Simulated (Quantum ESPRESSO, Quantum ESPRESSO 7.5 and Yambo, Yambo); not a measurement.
**A GW chain in Yambo: BaS (Fm-3m)**

Wanted: ground state, empty states, screening and self-energy for BaS (Fm-3m).

Program: Quantum ESPRESSO 7.5 and Yambo 5.3.0. Level of theory: PBE and many-body steps on it, plane waves. Results are calculated unless marked as measured.

## 1. Set-up

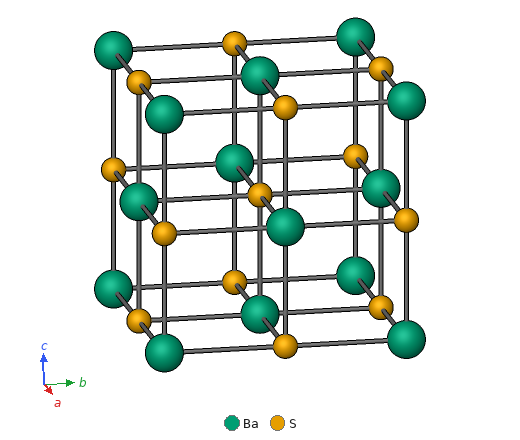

The cell as given, slightly off an axis (barium teal, sulfur orange). This picture shows the conventional cell, with its axes. Some periodic images of atoms are drawn too.

The cell and positions come from the Crystallography Open Database and are kept as given unless a step says otherwise. Spin-orbit coupling is left out unless a step names it.

## 2. Ground state

This step: Quantum ESPRESSO 7.5; DFT, PBE, plane waves, norm-conserving pseudopotentials.

The ground-state density comes first.

Contents of pw.in:

```
&control
  calculation = 'scf'
  prefix = 'x'
  outdir = 'o'
  pseudo_dir = 'pseudo'
/
&system
  ibrav = 0
  nat = 2
  ntyp = 2
  ecutwfc = 40.0
  nbnd = 13
  force_symmorphic = .true.
/
&electrons
  conv_thr = 1e-10
  electron_maxstep = 80
  mixing_beta = 0.5
/
ATOMIC_SPECIES
  Ba 137.33 Ba.upf
  S 32.06 S.upf
CELL_PARAMETERS angstrom
  -0.0000000000 3.1937500000 3.1937500000
  3.1937500000 -0.0000000000 3.1937500000
  3.1937500000 3.1937500000 -0.0000000000
ATOMIC_POSITIONS crystal
  Ba 0.0000000000 0.0000000000 0.0000000000
  S 0.5000000000 0.5000000000 0.5000000000
K_POINTS automatic
  6 6 6 0 0 0
```

Command:

```sh
OMP_NUM_THREADS=1 mpirun -n 4 pw.x -nk 4 -in pw.in > pw.out
```

The log of the run:

```text
Program PWSCF v.7.5 starts

     This program is part of the open-source Quantum ESPRESSO suite
     for quantum simulation of materials; please cite
         "P. Giannozzi et al., J. Phys.:Condens. Matter 21 395502 (2009);
         "P. Giannozzi et al., J. Phys.:Condens. Matter 29 465901 (2017);
         "P. Giannozzi et al., J. Chem. Phys. 152 154105 (2020);
     in publications or presentations arising from this work. More details at
     Message from routine setup:
     using ibrav=0 with symmetry is DISCOURAGED, use correct ibrav instead

     G-vector sticks info

     bravais-lattice index     =            0
     lattice parameter (alat)  =       8.5352  a.u.
     unit-cell volume          =     439.6725 (a.u.)^3
     number of atoms/cell      =            2
     number of atomic types    =            2
     number of electrons       =        16.00
     number of Kohn-Sham states=           13
     kinetic-energy cutoff     =      40.0000  Ry
     charge density cutoff     =     160.0000  Ry
     scf convergence threshold =      1.0E-10
     mixing beta               =       0.5000
     number of iterations used =            8  plain     mixing
     Exchange-correlation= PBE
                           (   1   4   3   4   0   0   0)

     celldm(1)=   8.535221  celldm(2)=   0.000000  celldm(3)=   0.000000
     celldm(4)=   0.000000  celldm(5)=   0.000000  celldm(6)=   0.000000

     crystal axes: (cart. coord. in units of alat)
               a(1) = (  -0.000000   0.707107   0.707107 )
               a(2) = (   0.707107  -0.000000   0.707107 )
               a(3) = (   0.707107   0.707107  -0.000000 )

     reciprocal axes: (cart. coord. in units 2 pi/alat)
               b(1) = ( -0.707107  0.707107  0.707107 )
               b(2) = (  0.707107 -0.707107  0.707107 )
               b(3) = (  0.707107  0.707107 -0.707107 )
     Pseudo is Norm-conserving + core correction, Zval = 10.0
     Generated using ONCVPSP code by D. R. Hamann
     Using radial grid of 1958 points,  6 beta functions with:
     Pseudo is Norm-conserving + core correction, Zval =  6.0
     Generated using ONCVPSP code by D. R. Hamann
     Using radial grid of 1146 points,  6 beta functions with:
     Ba               10.00   137.33000     Ba( 1.00)
     S                 6.00    32.06000     S ( 1.00)

     48 Sym. Ops., with inversion, found

   Cartesian axes

     site n.     atom                  positions (alat units)
         1        Ba     tau(   1) = (   0.0000000   0.0000000   0.0000000  )
         2        S      tau(   2) = (   0.7071068   0.7071068   0.7071068  )

     number of k points=    16
                       cart. coord. in units 2pi/alat
        k(    1) = (   0.0000000   0.0000000   0.0000000), wk =   0.0092593
        k(    2) = (   0.1178511   0.1178511  -0.1178511), wk =   0.0740741
        k(    3) = (   0.2357023   0.2357023  -0.2357023), wk =   0.0740741
        k(    4) = (  -0.3535534  -0.3535534   0.3535534), wk =   0.0370370
        k(    5) = (   0.2357023   0.0000000  -0.0000000), wk =   0.0555556
        k(    6) = (   0.3535534   0.1178511  -0.1178511), wk =   0.2222222
        k(    7) = (  -0.2357023  -0.4714045   0.4714045), wk =   0.2222222
        k(    8) = (  -0.1178511  -0.3535534   0.3535534), wk =   0.2222222
        k(    9) = (   0.0000000  -0.2357023   0.2357023), wk =   0.1111111
        k(   10) = (   0.4714045   0.0000000  -0.0000000), wk =   0.0555556
     [... 4 further rows ...]
        k(   15) = (  -0.1178511  -0.3535534   0.5892557), wk =   0.2222222
        k(   16) = (  -0.7071068   0.2357023   0.0000000), wk =   0.1111111

     Dense  grid:    15065 G-vectors     FFT dimensions: (  36,  36,  36)

     Initial potential from superposition of free atoms

     starting charge      15.9834, renormalised to      16.0000
     Starting wfcs are    9 randomized atomic wfcs +    4 random wfcs

     per-process dynamical memory:    15.8 Mb

     Self-consistent Calculation

     iteration #  1     ecut=    40.00 Ry     beta= 0.50

     Threshold (ethr) on eigenvalues was too large:
     Diagonalizing with lowered threshold

     total energy              =     -78.52703607 Ry
     estimated scf accuracy    <       0.13333978 Ry

     iteration #  2     ecut=    40.00 Ry     beta= 0.50

     total energy              =     -78.55938847 Ry
     estimated scf accuracy    <       0.01421972 Ry

     iteration #  3     ecut=    40.00 Ry     beta= 0.50

     total energy              =     -78.56237746 Ry
     estimated scf accuracy    <       0.00182084 Ry

     iteration #  4     ecut=    40.00 Ry     beta= 0.50

     total energy              =     -78.56249734 Ry
     estimated scf accuracy    <       0.00006757 Ry

     iteration #  5     ecut=    40.00 Ry     beta= 0.50

     total energy              =     -78.56251801 Ry
     estimated scf accuracy    <       0.00000317 Ry

     iteration #  6     ecut=    40.00 Ry     beta= 0.50

     total energy              =     -78.56251895 Ry
     estimated scf accuracy    <       0.00000010 Ry

     iteration #  7     ecut=    40.00 Ry     beta= 0.50

     total energy              =     -78.56251901 Ry
     estimated scf accuracy    <       0.00000010 Ry

     iteration #  8     ecut=    40.00 Ry     beta= 0.50

     total energy              =     -78.56251903 Ry
     estimated scf accuracy    <          2.7E-09 Ry

     iteration #  9     ecut=    40.00 Ry     beta= 0.50

     total energy              =     -78.56251903 Ry
     estimated scf accuracy    <          1.2E-09 Ry

     iteration # 10     ecut=    40.00 Ry     beta= 0.50

     End of self-consistent calculation

          k = 0.0000 0.0000 0.0000 (  1893 PWs)   bands (ev):

   -20.1604  -5.2015  -5.2015  -5.2015  -4.4385   5.8941   5.8941   5.8941
     9.5199   9.8002   9.8002   9.8002  10.7242

          k = 0.1179 0.1179-0.1179 (  1877 PWs)   bands (ev):

   -20.1493  -5.6545  -5.2111  -5.2111  -3.9635   5.2545   5.5616   5.5616
     9.8309  10.2031  10.2031  10.4902  11.4899

          k = 0.2357 0.2357-0.2357 (  1886 PWs)   bands (ev):

   -20.1270  -6.1533  -5.2301  -5.2301  -3.4164   4.3543   5.0478   5.0478
    10.3729  11.2818  11.2818  11.9451  13.2288

          k =-0.3536-0.3536 0.3536 (  1892 PWs)   bands (ev):

     [... further k-points ...]

     highest occupied, lowest unoccupied level (ev):     5.8941    8.0404

!    total energy              =     -78.56251903 Ry
     estimated scf accuracy    <          4.5E-11 Ry

     The total energy is the sum of the following terms:
     one-electron contribution =      -5.46322319 Ry
     hartree contribution      =       9.19926103 Ry
     xc contribution           =     -19.80724845 Ry
     ewald contribution        =     -62.49130842 Ry

     convergence has been achieved in  10 iterations

     XML data file, charge density, pseudopotentials, collected wavefunctions

=------------------------------------------------------------------------------=
   JOB DONE.
=------------------------------------------------------------------------------=
```

It took 4.2 s on 4 MPI ranks of Intel Xeon Platinum 8259CL at 2.50GHz (Skylake/Cascade Lake), shared host; peak memory 0.23 GiB; 16 s of CPU time.

Numbers from this step:

* total energy: -1068.8975 eV
* gap: 2.146 eV
* k of the valence top: 0, 0, 0
* k of the conduction bottom: 0, -0.5, -0.5
* least direct gap: 2.272 eV

The gap is indirect, with the least direct gap 0.13 eV higher.

## 3. Bands along the symmetry lines

The cheap functional maps the bands first; the places of the edges decide which points the dearer methods must see.

Contents of pw.in:

```
&control
  calculation = 'bands'
  prefix = 'x'
  outdir = 'o'
  pseudo_dir = 'pseudo'
/
&system
  ibrav = 0
  nat = 2
  ntyp = 2
  ecutwfc = 40.0
  nbnd = 14
  force_symmorphic = .true.
/
&electrons
  conv_thr = 1e-9
  electron_maxstep = 80
  diago_full_acc = .true.
  diago_thr_init = 5e-6
/
ATOMIC_SPECIES
  Ba 137.33 Ba.upf
  S 32.06 S.upf
CELL_PARAMETERS angstrom
  -0.0000000000 3.1937500000 3.1937500000
  3.1937500000 -0.0000000000 3.1937500000
  3.1937500000 3.1937500000 -0.0000000000
ATOMIC_POSITIONS crystal
  Ba 0.0000000000 0.0000000000 0.0000000000
  S 0.5000000000 0.5000000000 0.5000000000
K_POINTS crystal
  50
  0.00000000 0.00000000 0.00000000 1
  0.06250000 0.00000000 0.06250000 1
  0.12500000 0.00000000 0.12500000 1
  0.18750000 0.00000000 0.18750000 1
  0.25000000 0.00000000 0.25000000 1
  0.31250000 0.00000000 0.31250000 1
  0.37500000 0.00000000 0.37500000 1
  0.43750000 0.00000000 0.43750000 1
  0.50000000 0.00000000 0.50000000 1
  0.51562500 0.03125000 0.51562500 1
  0.53125000 0.06250000 0.53125000 1
  0.54687500 0.09375000 0.54687500 1
  0.56250000 0.12500000 0.56250000 1
  0.57812500 0.15625000 0.57812500 1
  0.59375000 0.18750000 0.59375000 1
  0.60937500 0.21875000 0.60937500 1
  0.62500000 0.25000000 0.62500000 1
  0.37500000 0.37500000 0.75000000 1
  0.32812500 0.32812500 0.65625000 1
  0.28125000 0.28125000 0.56250000 1
  0.23437500 0.23437500 0.46875000 1
  0.18750000 0.18750000 0.37500000 1
  0.14062500 0.14062500 0.28125000 1
  0.09375000 0.09375000 0.18750000 1
  0.04687500 0.04687500 0.09375000 1
  0.00000000 0.00000000 0.00000000 1
  0.06250000 0.06250000 0.06250000 1
  0.12500000 0.12500000 0.12500000 1
  0.18750000 0.18750000 0.18750000 1
  0.25000000 0.25000000 0.25000000 1
  0.31250000 0.31250000 0.31250000 1
  0.37500000 0.37500000 0.37500000 1
  0.43750000 0.43750000 0.43750000 1
  0.50000000 0.50000000 0.50000000 1
  0.50000000 0.46875000 0.53125000 1
  0.50000000 0.43750000 0.56250000 1
  0.50000000 0.40625000 0.59375000 1
  0.50000000 0.37500000 0.62500000 1
  0.50000000 0.34375000 0.65625000 1
  0.50000000 0.31250000 0.68750000 1
  0.50000000 0.28125000 0.71875000 1
  0.50000000 0.25000000 0.75000000 1
  0.50000000 0.21875000 0.71875000 1
  0.50000000 0.18750000 0.68750000 1
  0.50000000 0.15625000 0.65625000 1
  0.50000000 0.12500000 0.62500000 1
  0.50000000 0.09375000 0.59375000 1
  0.50000000 0.06250000 0.56250000 1
  0.50000000 0.03125000 0.53125000 1
  0.50000000 0.00000000 0.50000000 1
```

The log of the run:

```text
[banner, memory and clock lines left out]
Program PWSCF v.7.5 starts

     Atomic positions and unit cell read from directory:
     o/x.save/

     Message from routine setup:
     using ibrav=0 with symmetry is DISCOURAGED, use correct ibrav instead

     G-vector sticks info

     bravais-lattice index     =            0
     lattice parameter (alat)  =       8.5352  a.u.
     unit-cell volume          =     439.6725 (a.u.)^3
     number of atoms/cell      =            2
     number of atomic types    =            2
     number of electrons       =        16.00
     number of Kohn-Sham states=           14
     kinetic-energy cutoff     =      40.0000  Ry
     charge density cutoff     =     160.0000  Ry
     Exchange-correlation= PBE
                           (   1   4   3   4   0   0   0)

     celldm(1)=   8.535221  celldm(2)=   0.000000  celldm(3)=   0.000000
     celldm(4)=   0.000000  celldm(5)=   0.000000  celldm(6)=   0.000000

     crystal axes: (cart. coord. in units of alat)
               a(1) = (  -0.000000   0.707107   0.707107 )
               a(2) = (   0.707107  -0.000000   0.707107 )
               a(3) = (   0.707107   0.707107  -0.000000 )

     reciprocal axes: (cart. coord. in units 2 pi/alat)
               b(1) = ( -0.707107  0.707107  0.707107 )
               b(2) = (  0.707107 -0.707107  0.707107 )
               b(3) = (  0.707107  0.707107 -0.707107 )
     Pseudo is Norm-conserving + core correction, Zval = 10.0
     Generated using ONCVPSP code by D. R. Hamann
     Using radial grid of 1958 points,  6 beta functions with:
     Pseudo is Norm-conserving + core correction, Zval =  6.0
     Generated using ONCVPSP code by D. R. Hamann
     Using radial grid of 1146 points,  6 beta functions with:
     Ba               10.00   137.33000     Ba( 1.00)
     S                 6.00    32.06000     S ( 1.00)

     48 Sym. Ops., with inversion, found

   Cartesian axes

     site n.     atom                  positions (alat units)
         1        Ba     tau(   1) = (   0.0000000   0.0000000   0.0000000  )
         2        S      tau(   2) = (   0.7071068   0.7071068   0.7071068  )

     number of k points=    50
                       cart. coord. in units 2pi/alat
        k(    1) = (   0.0000000   0.0000000   0.0000000), wk =   0.0400000
        k(    2) = (   0.0000000   0.0883883   0.0000000), wk =   0.0400000
        k(    3) = (   0.0000000   0.1767767   0.0000000), wk =   0.0400000
[...]
[... 38 further rows ...]
        k(   49) = (   0.0441942   0.7071068   0.0000000), wk =   0.0400000
        k(   50) = (   0.0000000   0.7071068   0.0000000), wk =   0.0400000

     Dense  grid:    15065 G-vectors     FFT dimensions: (  36,  36,  36)

     The potential is recalculated from file :
     o/x.save/charge-density

     Starting wfcs are    9 randomized atomic wfcs +    5 random wfcs

     Band Structure Calculation

     End of band structure calculation

          k = 0.0000 0.0000 0.0000 (  1893 PWs)   bands (ev):

   -20.1603  -5.2015  -5.2015  -5.2015  -4.4386   5.8941   5.8941   5.8941
     9.5199   9.8002   9.8002   9.8002  10.7242  10.7242

          k = 0.0000 0.0884 0.0000 (  1881 PWs)   bands (ev):

   -20.1581  -5.3160  -5.2088  -5.2088  -4.3099   5.6592   5.8720   5.8720
     9.6889   9.6905   9.9390   9.9390  10.7584  11.0119

          k = 0.0000 0.1768 0.0000 (  1884 PWs)   bands (ev):

   -20.1517  -5.5206  -5.2297  -5.2297  -4.0769   5.1874   5.8202   5.8202
     9.4101   9.9807  10.3331  10.3331  10.8583  11.8555

          k =-0.0000 0.2652 0.0000 (  1876 PWs)   bands (ev):

[...]
k = 0.0000 0.4419-0.0000 (  1876 PWs)   bands (ev):

[...]
k =-0.0000 0.5303 0.0000 (  1872 PWs)   bands (ev):

[...]
k = 0.0000 0.6187-0.0000 (  1888 PWs)   bands (ev):

[...]
k = 0.4640 0.4640-0.0000 (  1876 PWs)   bands (ev):

[...]
k = 0.3315 0.3315-0.0000 (  1877 PWs)   bands (ev):

[...]
k = 0.3094 0.7071-0.0000 (  1880 PWs)   bands (ev):

[...]
k = 0.2210 0.7071-0.0000 (  1868 PWs)   bands (ev):

[...]
k = 0.1768 0.7071-0.0000 (  1872 PWs)   bands (ev):

[...]
k = 0.0442 0.7071 0.0000 (  1872 PWs)   bands (ev):

   -20.1027  -5.6817  -5.4111  -5.3952  -4.3234   5.3952   5.7246   5.7541
     8.0848  11.8949  12.0066  13.2815  13.4298  13.5451

          k = 0.0000 0.7071 0.0000 (  1868 PWs)   bands (ev):

   -20.1027  -5.6844  -5.3923  -5.3923  -4.3494   5.3961   5.7680   5.7680
     8.0404  11.8616  11.9510  13.4289  13.4289  13.5549

     XML data file, pseudopotentials, collected wavefunctions
```

Wall time 4 s (4 MPI ranks); peak memory 0.21 GiB.

This step gave:

```
gap                        : 2.146 eV
k of the valence top       : 0, 0, 0
k of the conduction bottom : 0.5, 0, 0.5
least direct gap           : 2.272 eV
```

The gap is 2.146 eV, as in the run before at this level.

Electronic bands along the path, in eV, zero at the top of the highest filled band; v1 is the highest filled band, c1 the lowest empty one:

```
    point      v4     v3     v2     v1    c1    c2    c3    c4
        Γ  -10.33   0.00   0.00   0.00  3.63  3.91  3.91  3.91
        X  -10.24  -0.50  -0.13  -0.13  2.15  5.97  6.06  7.53
        U   -9.74  -0.92  -0.59  -0.51  3.32  5.97  6.63  6.78
jump to K   -9.74  -0.92  -0.59  -0.51  3.32  5.97  6.63  6.78
        Γ  -10.33   0.00   0.00   0.00  3.63  3.91  3.91  3.91
        L   -9.10  -1.90  -1.06  -1.06  5.58  5.67  6.35  6.35
        W   -9.70  -1.10  -0.47  -0.47  4.30  4.30  6.33  6.90
        X  -10.24  -0.50  -0.13  -0.13  2.15  5.97  6.06  7.53
```

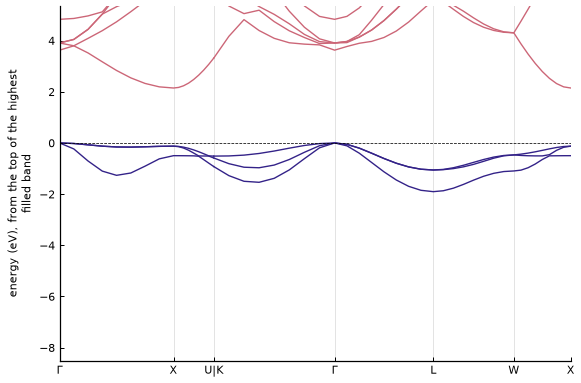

Electronic bands along the path; lines of filled and empty bands in two colours.

(Part 1 of 2 ends here.)

[Paths, hosts, dates, memory and timing lines, banners, echoed tables and standing remarks are left out of the program output.]

[Logs are printed without paths, hosts, clocks, repeated set-up lines and the standing remarks that a program may print on its own settings, such as how far it seeks lower states.]

[Runs of the session that timed out or met a known fault of the program may be left out.]

[Hosts, paths, dates, database ids (printed as entryN), source tags and the programs' standing remarks are cut or masked in the printed files.]
